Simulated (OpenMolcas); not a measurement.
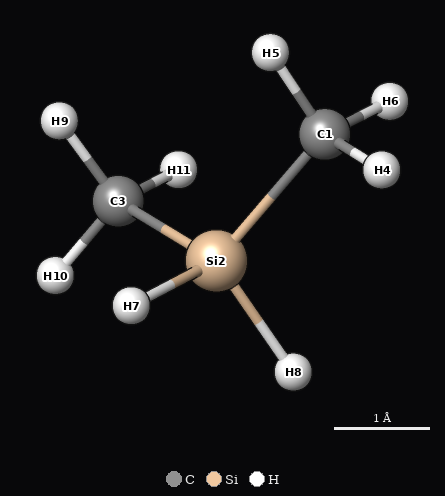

The input geometry (ball-and-stick view, seen at a tilt; atoms are numbered from 1 in the order of the input). Bond lengths as drawn: C–H 1.09 Å, C–Si 1.87 Å and H–Si 1.49 Å.

**C2H8Si: energy and gradient calculation (part 1 of 2)**

System: C2H8Si, SMILES C[SiH2]C.
Method: N12/ANO-RCC-VDZP, RKS, DKH2 (OpenMolcas 26.06).

The geometry comes from this level: PBE0-D4/def2-TZVP.

### Output
```
--- Start Module: gateway ---

                                              &GATEWAY

                       available to each process: 1.9 GB of memory, 1 thread

++    Symmetry information:
      ---------------------

                    Character Table for C1

                             E
                    a        1  x, y, xy, Rz, z, xz, Ry, yz, Rx, I
--

++    Basis set information:
      ----------------------

      Basis set label: C.ANO-RCC...3S2P1D.

      Electronic valence basis set:
      ------------------
      Associated Effective Charge   6.000000 au
      Associated Actual Charge      6.000000 au
      Nuclear Model: Point charge

      Shell  nPrim  nBasis  Cartesian Spherical Contaminant
         s      14       3        X
         p       9       2        X
         d       4       1                 X

      Basis set label: SI.ANO-RCC...4S3P1D.

      Electronic valence basis set:
      ------------------
      Associated Effective Charge  14.000000 au
      Associated Actual Charge     14.000000 au
      Nuclear Model: Point charge

      Shell  nPrim  nBasis  Cartesian Spherical Contaminant
         s      17       4        X
         p      12       3        X
         d       5       1                 X

      Basis set label: C.ANO-RCC...3S2P1D.

      Electronic valence basis set:
      ------------------
      Associated Effective Charge   6.000000 au
      Associated Actual Charge      6.000000 au
      Nuclear Model: Point charge

      Shell  nPrim  nBasis  Cartesian Spherical Contaminant
         s      14       3        X
         p       9       2        X
         d       4       1                 X

      Basis set label: H.ANO-RCC...2S1P.

      Electronic valence basis set:
      ------------------
      Associated Effective Charge   1.000000 au
      Associated Actual Charge      1.000000 au
      Nuclear Model: Point charge

      Shell  nPrim  nBasis  Cartesian Spherical Contaminant
         s       8       2        X
         p       4       1        X
--

++    Molecular structure info:
      -------------------------

                    ************************************************
                    **** Cartesian Coordinates / bohr, angstrom ****
                    ************************************************

     Center  Label                x              y              z                     x              y              z
        1      C1              -1.984590       1.827743      -1.249487             -1.050200       0.967200      -0.661200
        2      SI2             -0.584303      -1.234369      -0.165540             -0.309200      -0.653200      -0.087600
        3      C3               2.544705      -0.741340       1.409169              1.346600      -0.392300       0.745700
        4      H4              -3.809310       1.524820      -2.165815             -2.015800       0.806900      -1.146100
        5      H5              -0.740206       2.767693      -2.603665             -0.391700       1.464600      -1.377800
        6      H6              -2.276931       3.108411       0.344119             -1.204900       1.644900       0.182100
        7      H7              -0.264373      -2.955910      -2.373685             -0.139900      -1.564200      -1.256100
        8      H8              -2.352898      -2.493116       1.631401             -1.245100      -1.319300       0.863300
        9      H9               3.889434       0.142107       0.114139              2.058200       0.075200       0.060400
       10      H10              3.349729      -2.536012       2.035991              1.772600      -1.342000       1.077400
       11      H11              2.352331       0.482258       3.061923              1.244800       0.255200       1.620300

                    ***************************************
                    *    InterNuclear Distances / bohr    *
                    ***************************************

               1 C1            2 SI2           3 C3            4 H4            5 H5            6 H6
    1 C1       0.000000
    2 SI2      3.537270        0.000000
    3 C3       5.846636        3.537440        0.000000
    4 H4       2.064224        4.692003        7.634756        0.000000
    5 H5       2.065380        4.688844        6.261532        3.340037        0.000000
    6 H6       2.065224        4.688761        6.261236        3.340017        3.341712        0.000000
    7 H7       5.206371        2.818149        5.206268        5.717231        5.747950        6.943546
    8 H8       5.206245        2.818043        5.206210        5.716974        6.943534        5.748040
    9 H9       6.261390        4.689055        2.065400        8.147438        5.976096        6.846598
   10 H10      7.634899        4.692294        2.064417        9.241070        8.147592        8.147468
   11 H11      6.261587        4.689046        2.065380        8.147515        6.847327        5.976052

               7 H7            8 H8            9 H9           10 H10          11 H11
    7 H7       0.000000
    8 H8       4.540576        0.000000
    9 H9       5.748138        6.943572        0.000000
   10 H10      5.716929        5.717122        3.340228        0.000000
   11 H11      6.943628        5.747906        3.341829        3.340254        0.000000

                    *******************************************
                    *    InterNuclear Distances / angstrom    *
                    *******************************************

               1 C1            2 SI2           3 C3            4 H4            5 H5            6 H6
    1 C1       0.000000
    2 SI2      1.871842        0.000000
    3 C3       3.093907        1.871933        0.000000
    4 H4       1.092340        2.482901        4.040139        0.000000
    5 H5       1.092952        2.481229        3.313460        1.767471        0.000000
    6 H6       1.092870        2.481185        3.313304        1.767461        1.768358        0.000000
    7 H7       2.755093        1.491300        2.755038        3.025428        3.041684        3.674366
    8 H8       2.755026        1.491244        2.755008        3.025292        3.674360        3.041732
    9 H9       3.313385        2.481341        1.092962        4.311439        3.162414        3.623064
   10 H10      4.040215        2.483055        1.092443        4.890163        4.311520        4.311455
   11 H11      3.313489        2.481336        1.092952        4.311479        3.623449        3.162391

               7 H7            8 H8            9 H9           10 H10          11 H11
    7 H7       0.000000
    8 H8       2.402769        0.000000
    9 H9       3.041784        3.674380        0.000000
   10 H10      3.025269        3.025371        1.767572        0.000000
   11 H11      3.674410        3.041661        1.768420        1.767586        0.000000

                    **************************************
                    *    Valence Bond Angles / degree    *
                    **************************************
                          Atom centers                 Phi
                      4 H4       1 C1       5 H5       107.96
                      4 H4       1 C1       6 H6       107.96
                      5 H5       1 C1       6 H6       108.00
                      7 H7       2 SI2      8 H8       107.34
                      9 H9       3 C3      10 H10      107.96
                      9 H9       3 C3      11 H11      108.00
                     10 H10      3 C3      11 H11      107.96
--

            Nuclear Potential Energy            114.15850428 au

--- Stop Module: gateway /rc=_RC_ALL_IS_WELL_ ---

--- Start Module: seward ---

                                              &SEWARD

                       available to each process: 1.9 GB of memory, 1 thread

               SEWARD will generate:
                  Multipole Moment integrals up to order  2
                  Kinetic Energy integrals
                  Nuclear Attraction integrals (point charge)
                  One-Electron Hamiltonian integrals
                  Velocity integrals
                  Relativistic Douglas-Kroll-Hess integrals:
                    - Parametrization         : EXP
                    - DKH order of Hamiltonian: 2
                    - DKH order of Properties : 0
                         - multipole moment operators
                         - electric potential operators
                         - contact operators
                  Orbital angular momentum around ( -0.1578  -0.3574  -0.0445 )
                  Velocity quadrupole around ( -0.1578  -0.3574  -0.0445 )
                  Atomic mean-field integrals
                  Two-Electron Repulsion integrals

                   Integrals are discarded if absolute value <: 1.00E-14
                   Integral cutoff threshold is set to       <: 1.00E-16

            Nuclear Potential Energy            114.15850428 au

      Basis set specifications :
      Symmetry species         a
      Basis functions           86

--- Stop Module: seward /rc=_RC_ALL_IS_WELL_ ---
--- Module seward spent 18 seconds ---

--- Start Module: scf ---

                                                &SCF

                       available to each process: 1.9 GB of memory, 1 thread

 ###############################################################################
 ###     Minimized-density-differences option turned off!                    ###
 ###############################################################################
++    Input section:
      --------------

      Header of the integral files:

      Cartesian coordinates in angstrom:
      -----------------------------------------------------
      No.  Label        X            Y            Z
      -----------------------------------------------------
       1   C1        -1.05020000   0.96720000  -0.66120000
       2   SI2       -0.30920000  -0.65320000  -0.08760000
       3   C3         1.34660000  -0.39230000   0.74570000
       4   H4        -2.01580000   0.80690000  -1.14610000
       5   H5        -0.39170000   1.46460000  -1.37780000
       6   H6        -1.20490000   1.64490000   0.18210000
       7   H7        -0.13990000  -1.56420000  -1.25610000
       8   H8        -1.24510000  -1.31930000   0.86330000
       9   H9         2.05820000   0.07520000   0.06040000
      10   H10        1.77260000  -1.34200000   1.07740000
      11   H11        1.24480000   0.25520000   1.62030000
      -----------------------------------------------------
      Nuclear repulsion energy =  114.15850428
--

++    Orbital specifications:
      -----------------------

      Symmetry species               1
                                     a
      Frozen orbitals                0
      Occupied orbitals             17
      Secondary orbitals            69
      Deleted orbitals               0
      Total number of orbitals      86
      Number of basis functions     86
--

      Molecular charge                           0.000

      Numerical integration parameters
      --------------------------------
      Radial quadrature type:                         MHL
      Size of radial grid:                            35
      Lebedev angular grid:                           17
      Angular grid pruned with the crowding factor:  9.00E-01
                                 and fading factor:  3.00E+00
      Screening threshold for integral computation:   1.00E-11
      Radial quadrature accuracy:                     1.00E-25
      Maximum batch size:                             128
      AO values are stored on disk
      The same grid will be used for all iterations.

      DFT functional specifications
      -----------------------------
      Using Libxc version: 6.2.2
      Please cite the following reference:
      S. Lehtola, C. Steigemann, M. J.T. Oliveira, and M. A.L. Marques.,  SoftwareX 7, 1–5 (2018) doi:10.1016/j.softx.2017.11.002

      * Minnesota N12 exchange functional
      * Minnesota N12 correlation functional

++    Optimization specifications:
      ----------------------------
```

Timing: the OpenMolcas run behind this (11 atoms in its input) needed 1.7 min of wall time on one thread of Arm Neoverse N1. Command: `pymolcas job.inp > job.log`. The host was shared with other jobs.
